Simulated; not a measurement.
**Molecular dynamics of CH₅F₂NSn**

- system: CH₅F₂NSn, SMILES [CH3][Sn]([NH2])([F])[F]
- method: UKS revPBE/def2-SVP

The geometry comes from this level: PBE0-D4/def2-TZVP.

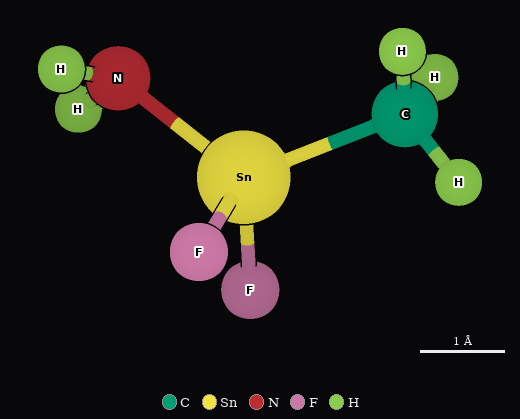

Figure 1. The input geometry (ball-and-stick view, seen at a tilt). Sticks mark near contacts.

The input:
```yaml
crystal:
  periodic: [false, false, false]
  atoms:
    - {symbol: C, position_ang: [-1.641418, -0.546670, -0.104247]}
    - {symbol: Sn, position_ang: [0.253690, 0.356030, -0.275905]}
    - {symbol: N, position_ang: [1.790992, -0.223977, 0.866952]}
    - {symbol: F, position_ang: [0.871706, 0.148210, -2.079614]}
    - {symbol: F, position_ang: [0.031005, 2.246048, -0.016848]}
    - {symbol: H, position_ang: [-2.012570, -0.414075, 0.910999]}
    - {symbol: H, position_ang: [-1.554754, -1.608071, -0.331871]}
    - {symbol: H, position_ang: [-2.315920, -0.067110, -0.811641]}
    - {symbol: H, position_ang: [2.608149, -0.426307, 0.302440]}
    - {symbol: H, position_ang: [2.052219, 0.484622, 1.542534]}
basis:
  gaussian: {orbitals: def2-SVP}
magnetization: {spin_polarized: true, initial_magnetization: 0}
hamiltonian: {xc: {name: revPBE}}
md: {timestep: 2 fs, n_steps: 20, ensemble: nvt_langevin, temperature: 300, initial_velocities: maxwell_boltzmann, friction: 0.01, seed: 130}
```

Launch command:
```bash
dft run in.yaml --threads 4 --pin off --events-out ev --progress --plain --max-ram 10444MiB
```

The program's output:
```
Functional definition: revPBE
  name "revPBE"
  cite "Zhang & Yang, Phys. Rev. Lett. 80, 890 (1998) doi:10.1103/PhysRevLett.80.890"
  cite "Perdew, Burke & Ernzerhof, Phys. Rev. Lett. 77, 3865 (1996) doi:10.1103/PhysRevLett.77.3865"
  parameter kappa = 1.245
  parameter beta = 0.06672455060314922
  exchange = pbe_x(kappa = kappa, mu = beta*pi^2/3)
  correlation = pbe_c(beta = beta)
1207 factors; their error is unknown
mean field evaluation 1: about -13851.0750 eV, gradient 6.3e1 eV
mean field evaluation 2: about -13809.0764 eV, gradient 1.1e2 eV
mean field evaluation 4: about -13867.0778 eV, gradient 1.1e1 eV
mean field evaluation 8: about -13867.6260 eV, gradient 2.2e-1 eV
mean field evaluation 16: about -13867.5811 eV, gradient 1.3e-4 eV
mean field -13867.58111035 eV, -509.6242060212 hartree, gradient 4.1e-5 eV, S^2 0.000000; 0 other end points of the search recorded, 0 dependent functions left out
the calculation of the forces begins
reference -13867.58116440 eV, -509.6242080077 hartree; 29, 29 occupied and 78, 78 virtual orbitals, 1207 factors
md step     0: t =     0.00 fs  T =   270.0 K  F+E_penalty+E_count = -13867.58111035 eV  E_kin = 0.349002 eV  (29 SCF iters)
these checks for a lower state are left out or cut short: starts, cluster_reference, orbital_swaps, neighbouring_geometries, increment
1207 factors; their error is unknown
mean field -13867.49099723 eV, -509.6208944250 hartree, gradient 2.4e-5 eV, S^2 0.000000; 0 other end points of the search recorded, 0 dependent functions left out
[... from here on the field's lines of each further geometry are left out, up to the last ...]
md step     1: t =     2.00 fs  T =   225.4 K  F+E_penalty+E_count = -13867.49099723 eV  E_kin = 0.291377 eV  (31 SCF iters)
md step     2: t =     4.00 fs  T =   203.5 K  F+E_penalty+E_count = -13867.46271619 eV  E_kin = 0.263024 eV  (32 SCF iters)
md step     3: t =     6.00 fs  T =   202.1 K  F+E_penalty+E_count = -13867.49709477 eV  E_kin = 0.261206 eV  (31 SCF iters)
md step     4: t =     8.00 fs  T =   195.3 K  F+E_penalty+E_count = -13867.44007338 eV  E_kin = 0.252504 eV  (32 SCF iters)
md step     5: t =    10.00 fs  T =   247.5 K  F+E_penalty+E_count = -13867.51703056 eV  E_kin = 0.319896 eV  (31 SCF iters)
md step     6: t =    12.00 fs  T =   260.9 K  F+E_penalty+E_count = -13867.52707494 eV  E_kin = 0.337212 eV  (32 SCF iters)
md step     7: t =    14.00 fs  T =   278.4 K  F+E_penalty+E_count = -13867.59656066 eV  E_kin = 0.359824 eV  (32 SCF iters)
md step     8: t =    16.00 fs  T =   227.6 K  F+E_penalty+E_count = -13867.54812950 eV  E_kin = 0.294211 eV  (32 SCF iters)
md step     9: t =    18.00 fs  T =   255.0 K  F+E_penalty+E_count = -13867.62774141 eV  E_kin = 0.329595 eV  (31 SCF iters)
md step    10: t =    20.00 fs  T =   207.7 K  F+E_penalty+E_count = -13867.55136239 eV  E_kin = 0.268466 eV  (31 SCF iters)
md step    11: t =    22.00 fs  T =   243.7 K  F+E_penalty+E_count = -13867.60487140 eV  E_kin = 0.314967 eV  (32 SCF iters)
md step    12: t =    24.00 fs  T =   176.3 K  F+E_penalty+E_count = -13867.52017823 eV  E_kin = 0.227889 eV  (32 SCF iters)
md step    13: t =    26.00 fs  T =   194.8 K  F+E_penalty+E_count = -13867.55076989 eV  E_kin = 0.251848 eV  (31 SCF iters)
md step    14: t =    28.00 fs  T =   176.0 K  F+E_penalty+E_count = -13867.50184496 eV  E_kin = 0.227442 eV  (32 SCF iters)
md step    15: t =    30.00 fs  T =   159.4 K  F+E_penalty+E_count = -13867.47569386 eV  E_kin = 0.206104 eV  (32 SCF iters)
md step    16: t =    32.00 fs  T =   165.3 K  F+E_penalty+E_count = -13867.50618138 eV  E_kin = 0.213639 eV  (32 SCF iters)
md step    17: t =    34.00 fs  T =   144.1 K  F+E_penalty+E_count = -13867.43838359 eV  E_kin = 0.186270 eV  (32 SCF iters)
md step    18: t =    36.00 fs  T =   188.6 K  F+E_penalty+E_count = -13867.49727383 eV  E_kin = 0.243751 eV  (32 SCF iters)
md step    19: t =    38.00 fs  T =   190.3 K  F+E_penalty+E_count = -13867.44964903 eV  E_kin = 0.246003 eV  (33 SCF iters)
the calculation of the forces begins
reference -13867.50889732 eV, -509.6215522415 hartree; 29, 29 occupied and 78, 78 virtual orbitals, 1207 factors
1207 factors; their error is unknown
mean field evaluation 192: about -13867.5088 eV, gradient 4.3e-3 eV
mean field -13867.50884418 eV, -509.6215502885 hartree, gradient 7.8e-6 eV, S^2 0.000000; 1 other end points of the search recorded, 0 dependent functions left out
the calculation of the forces begins
reference -13867.50889732 eV, -509.6215522415 hartree; 29, 29 occupied and 78, 78 virtual orbitals, 1207 factors
md step    20: t =    40.00 fs  T =   221.2 K  F+E_penalty+E_count = -13867.50884418 eV  E_kin = 0.285979 eV  (32 SCF iters)
```

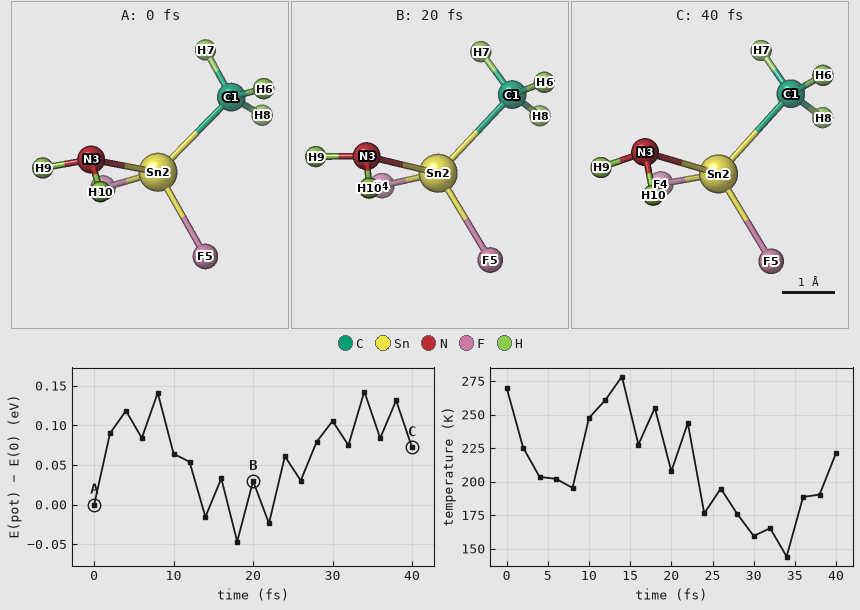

Figure 2. Frames of the molecular dynamics (ball-and-stick, seen at a tilt) above the curves, on which the letters mark them. The trajectory kept here has 21 frames over 40 fs. The temperature starts at 270 K, ranges from 144 to 278 K and averages 188 K over the second half. The potential energy ends 0.072 eV above its first value. After an unweighted best fit of the last frame on the first, the root-mean-square displacement is 0.14 Å.

```
Total energy: -13867.50889732 eV, -509.6215522415 hartree
Atom 0 at    -1.612115    -0.753713    -0.108376 Å, force     0.612016     0.023189     0.526321 eV/Å
Atom 1 at     0.244707     0.395305    -0.236989 Å, force    -0.529284    -0.283443    -0.675448 eV/Å
Atom 2 at     1.946910    -0.326287     0.781791 Å, force     0.344391     0.814380    -1.289807 eV/Å
Atom 3 at     0.770216     0.181572    -2.171607 Å, force    -0.133096     0.246166     0.785193 eV/Å
Atom 4 at    -0.203447     2.335019     0.056745 Å, force     0.360779    -0.730647    -0.073209 eV/Å
Atom 5 at    -1.994864    -0.879908     0.918129 Å, force     0.118625     0.153377     0.191016 eV/Å
Atom 6 at    -1.416176    -1.747690    -0.534462 Å, force     0.046243    -0.130555    -0.265696 eV/Å
Atom 7 at    -2.315656    -0.176044    -0.694687 Å, force    -0.620960     0.242519    -0.519825 eV/Å
Atom 8 at     2.619254    -0.305984    -0.055165 Å, force    -0.548106    -0.178673     1.012178 eV/Å
Atom 9 at     2.199564     0.559095     1.263550 Å, force     0.349391    -0.156313     0.309278 eV/Å
Dipole moment:    -0.065373    -0.301341     0.381896 e Å
```

Trajectory as extended XYZ (Å, eV, eV/Å), 10 of the 21 frames kept, from step=0 to step=20:
```
10
Properties=species:S:1:pos:R:3:forces:R:3 step=0 time_fs=0.0 energy=-13867.58111 temperature=270.0
C    -1.6414   -0.5467   -0.1042   -0.0558  -0.0621   0.0365
Sn    0.2537    0.3560   -0.2759   -0.4367  -0.4935   0.3623
N     1.7910   -0.2240    0.8670    0.0439  -0.6862   0.5497
F     0.8717    0.1482   -2.0796    0.4272  -0.1447  -1.2263
F     0.0310    2.2460   -0.0168   -0.1437   1.2818   0.1796
H    -2.0126   -0.4141    0.9110   -0.2154   0.0621   0.5517
H    -1.5548   -1.6081   -0.3319    0.0330  -0.5808  -0.1209
H    -2.3159   -0.0671   -0.8116   -0.3720   0.2587  -0.3842
H     2.6081   -0.4263    0.3024    0.5357  -0.1102  -0.3744
H     2.0522    0.4846    1.5425    0.1838   0.4748   0.4261
10
Properties=species:S:1:pos:R:3:forces:R:3 step=2 time_fs=4.0 energy=-13867.46272 temperature=203.5
C    -1.6169   -0.5639   -0.1097   -1.7087  -0.4117  -0.0799
Sn    0.2545    0.3600   -0.2756   -0.0792  -0.5401   0.7440
N     1.8198   -0.2341    0.8430    2.1988  -0.1052   0.6015
F     0.8456    0.1478   -2.0693    0.5642  -0.1733  -1.7049
F     0.0130    2.2475   -0.0173   -0.1547   1.2422   0.2084
H    -2.0090   -0.4336    0.9184    0.1302  -0.0251   0.1126
H    -1.5976   -1.6594   -0.3254    0.2046   0.3200  -0.0059
H    -2.3937   -0.0868   -0.7796    0.7114  -0.2009   0.2214
H     2.7097   -0.5035    0.2960   -1.5853   0.5977   0.7640
H     2.1064    0.4722    1.5770   -0.2811  -0.7037  -0.8610
10
Properties=species:S:1:pos:R:3:forces:R:3 step=4 time_fs=8.0 energy=-13867.44007 temperature=195.3
C    -1.6128   -0.5845   -0.1119   -1.0104  -0.3858   1.2922
Sn    0.2562    0.3608   -0.2771    0.2034  -0.5518   1.0360
N     1.8624   -0.2466    0.8246   -2.4020  -0.2514   0.6984
F     0.8265    0.1478   -2.0763    0.5734  -0.1527  -1.7218
F    -0.0096    2.2558   -0.0135   -0.0935   0.8963   0.1895
H    -1.9825   -0.4596    0.9420    0.2621  -0.0842  -0.3288
H    -1.6191   -1.6618   -0.3280    0.3866  -0.2811  -0.0692
H    -2.3905   -0.1427   -0.7332   -0.1670   0.5283  -0.5669
H     2.6496   -0.5390    0.3274    1.9005  -0.6668  -1.4969
H     2.1422    0.3956    1.5328    0.3468   0.9493   0.9676
10
Properties=species:S:1:pos:R:3:forces:R:3 step=7 time_fs=14.0 energy=-13867.59656 temperature=278.4
C    -1.6225   -0.6245   -0.1007   -0.6117  -0.3994  -0.5406
Sn    0.2588    0.3633   -0.2746    0.4046  -0.1567   0.8711
N     1.9065   -0.2750    0.8148   -1.0065   0.2402   0.4916
F     0.8070    0.1461   -2.1079    0.3479  -0.0604  -1.0270
F    -0.0527    2.2852    0.0008    0.0591   0.1063   0.0744
H    -1.9391   -0.5478    0.9465   -0.2505   0.1017   0.2953
H    -1.5313   -1.7159   -0.3532    0.0522   0.5668  -0.0240
H    -2.3647   -0.1157   -0.7867    0.5120  -0.3586   0.4980
H     2.6545   -0.6370    0.2251    0.3641   0.2181  -0.1253
H     2.2246    0.3961    1.5373    0.1289  -0.2579  -0.5134
10
Properties=species:S:1:pos:R:3:forces:R:3 step=9 time_fs=18.0 energy=-13867.62774 temperature=255.0
C    -1.6400   -0.6532   -0.0932    0.4055   0.3175   0.7284
Sn    0.2594    0.3654   -0.2699    0.3183   0.1510   0.5867
N     1.9210   -0.2915    0.8116   -0.7872  -0.6965  -0.7958
F     0.8012    0.1467   -2.1351    0.1432   0.0056  -0.3481
F    -0.0818    2.3054    0.0134    0.1655  -0.3435  -0.0103
H    -1.9692   -0.6072    0.9734   -0.0418   0.0391  -0.4230
H    -1.4578   -1.6888   -0.3916   -0.0619  -0.4151  -0.1739
H    -2.3118   -0.1288   -0.7830   -0.3300   0.0341  -0.0740
H     2.6611   -0.6340    0.1721   -0.1589   0.3762   0.2545
H     2.2867    0.3517    1.5014    0.3474   0.5316   0.2556
10
Properties=species:S:1:pos:R:3:forces:R:3 step=11 time_fs=22.0 energy=-13867.60487 temperature=243.7
C    -1.6511   -0.6765   -0.0782    0.8433   0.0557  -0.4163
Sn    0.2581    0.3677   -0.2641    0.1420   0.4790   0.2444
N     1.9250   -0.3065    0.8063    0.0939   0.1365  -0.0035
F     0.7992    0.1467   -2.1607   -0.0547   0.0608   0.2719
F    -0.1097    2.3238    0.0277    0.2659  -0.7000  -0.0832
H    -2.0325   -0.6766    0.9522   -0.0609  -0.0187   0.1150
H    -1.3946   -1.6824   -0.4622   -0.2632  -0.1167   0.1728
H    -2.2996   -0.1563   -0.7967   -0.3188   0.0647   0.0019
H     2.6648   -0.5998    0.1314   -0.3235   0.3392   0.3400
H     2.3427    0.3675    1.4897   -0.3240  -0.3005  -0.6432
10
Properties=species:S:1:pos:R:3:forces:R:3 step=13 time_fs=26.0 energy=-13867.55077 temperature=194.8
C    -1.6490   -0.6956   -0.0702    0.0318   0.2833  -1.2104
Sn    0.2571    0.3707   -0.2590   -0.0908   0.6609   0.0262
N     1.9295   -0.3181    0.8032   -0.6754  -0.1992  -0.2508
F     0.7953    0.1437   -2.1808   -0.1782   0.1170   0.7193
F    -0.1378    2.3391    0.0404    0.3579  -0.9860  -0.1484
H    -2.1179   -0.7488    0.9318    0.2711   0.0190  -0.0554
H    -1.3798   -1.6873   -0.5071   -0.3078   0.0841   0.3562
H    -2.3196   -0.1672   -0.8168    0.3601  -0.3550   0.6414
H     2.6440   -0.5200    0.1006    0.2769  -0.1336  -0.3766
H     2.3642    0.3706    1.4168   -0.0458   0.5095   0.2985
10
Properties=species:S:1:pos:R:3:forces:R:3 step=16 time_fs=32.0 energy=-13867.50618 temperature=165.3
C    -1.6355   -0.7199   -0.0748    0.2848   0.2293  -0.8224
Sn    0.2540    0.3790   -0.2494   -0.4646   0.5286  -0.1648
N     1.9343   -0.3294    0.7931   -0.3767   0.2112  -0.3040
F     0.7862    0.1497   -2.1861   -0.2183   0.1864   0.9310
F    -0.1756    2.3493    0.0516    0.4249  -1.1283  -0.1828
H    -2.1400   -0.8596    0.8868    0.1990   0.1989   0.4857
H    -1.4119   -1.6949   -0.5331    0.0358  -0.2914  -0.0262
H    -2.2944   -0.1747   -0.7747   -0.1667   0.0498   0.0193
H     2.6091   -0.3850    0.0227    0.3719  -0.3646  -0.4218
H     2.3423    0.4449    1.3269   -0.0900   0.3800   0.4859
10
Properties=species:S:1:pos:R:3:forces:R:3 step=18 time_fs=36.0 energy=-13867.49727 temperature=188.6
C    -1.6209   -0.7377   -0.0872   -0.3354  -0.0424  -0.4060
Sn    0.2491    0.3862   -0.2424   -0.5398   0.2283  -0.4259
N     1.9394   -0.3331    0.7883    0.4268   1.3292  -0.3939
F     0.7796    0.1602   -2.1832   -0.2031   0.2311   0.9550
F    -0.1906    2.3467    0.0553    0.4141  -1.0219  -0.1525
H    -2.0919   -0.8878    0.9180    0.4566   0.2989  -0.2774
H    -1.4093   -1.7371   -0.5452   -0.0744   0.3454   0.1063
H    -2.3146   -0.1600   -0.7566    0.1878  -0.3650   0.3290
H     2.6007   -0.3145   -0.0265   -0.0557  -0.3620   0.2766
H     2.2890    0.5288    1.2924   -0.2768  -0.6416  -0.0113
10
Properties=species:S:1:pos:R:3:forces:R:3 step=20 time_fs=40.0 energy=-13867.50884 temperature=221.2
C    -1.6121   -0.7537   -0.1084    0.6120   0.0232   0.5263
Sn    0.2447    0.3953   -0.2370   -0.5293  -0.2834  -0.6754
N     1.9469   -0.3263    0.7818    0.3444   0.8144  -1.2898
F     0.7702    0.1816   -2.1716   -0.1331   0.2462   0.7852
F    -0.2034    2.3350    0.0567    0.3608  -0.7306  -0.0732
H    -1.9949   -0.8799    0.9181    0.1186   0.1534   0.1910
H    -1.4162   -1.7477   -0.5345    0.0462  -0.1306  -0.2657
H    -2.3157   -0.1760   -0.6947   -0.6210   0.2425  -0.5198
H     2.6193   -0.3060   -0.0552   -0.5481  -0.1787   1.0122
H     2.1996    0.5591    1.2635    0.3494  -0.1563   0.3093
```

Key numbers:

```json
{"quantity": "outcome", "value": "finished"}
{"quantity": "mean temperature over the second half", "value": "188 K"}
{"quantity": "trajectory", "value": "20 steps, 40 fs"}
{"quantity": "ensemble", "value": "nvt_langevin"}
{"quantity": "temperature in the input", "value": "300 K"}
{"quantity": "time step", "value": "2 fs"}
{"quantity": "potential energy (last step)", "value": "−13867.5089 eV"}
{"quantity": "SCF solution under orbital rotations (last step)", "value": "stable"}
{"quantity": "largest force (length of the vector) (last step)", "value": "1.564 eV/Å"}
{"quantity": "dipole moment (last step)", "value": "2.36 D"}
{"quantity": "hardware", "value": "4 threads of AMD EPYC, 15 GiB of memory available, shared host"}
{"quantity": "wall time", "value": "12 s (CPU time 44 s)"}
{"quantity": "peak memory", "value": "0.45 GiB"}
```

So short a trajectory is not equilibrated. The logged temperature at the start can lie below the typed one, since it is counted over all degrees of freedom. The temperature stays far from the 300 K of the thermostat over the second half: the run isn't equilibrated.
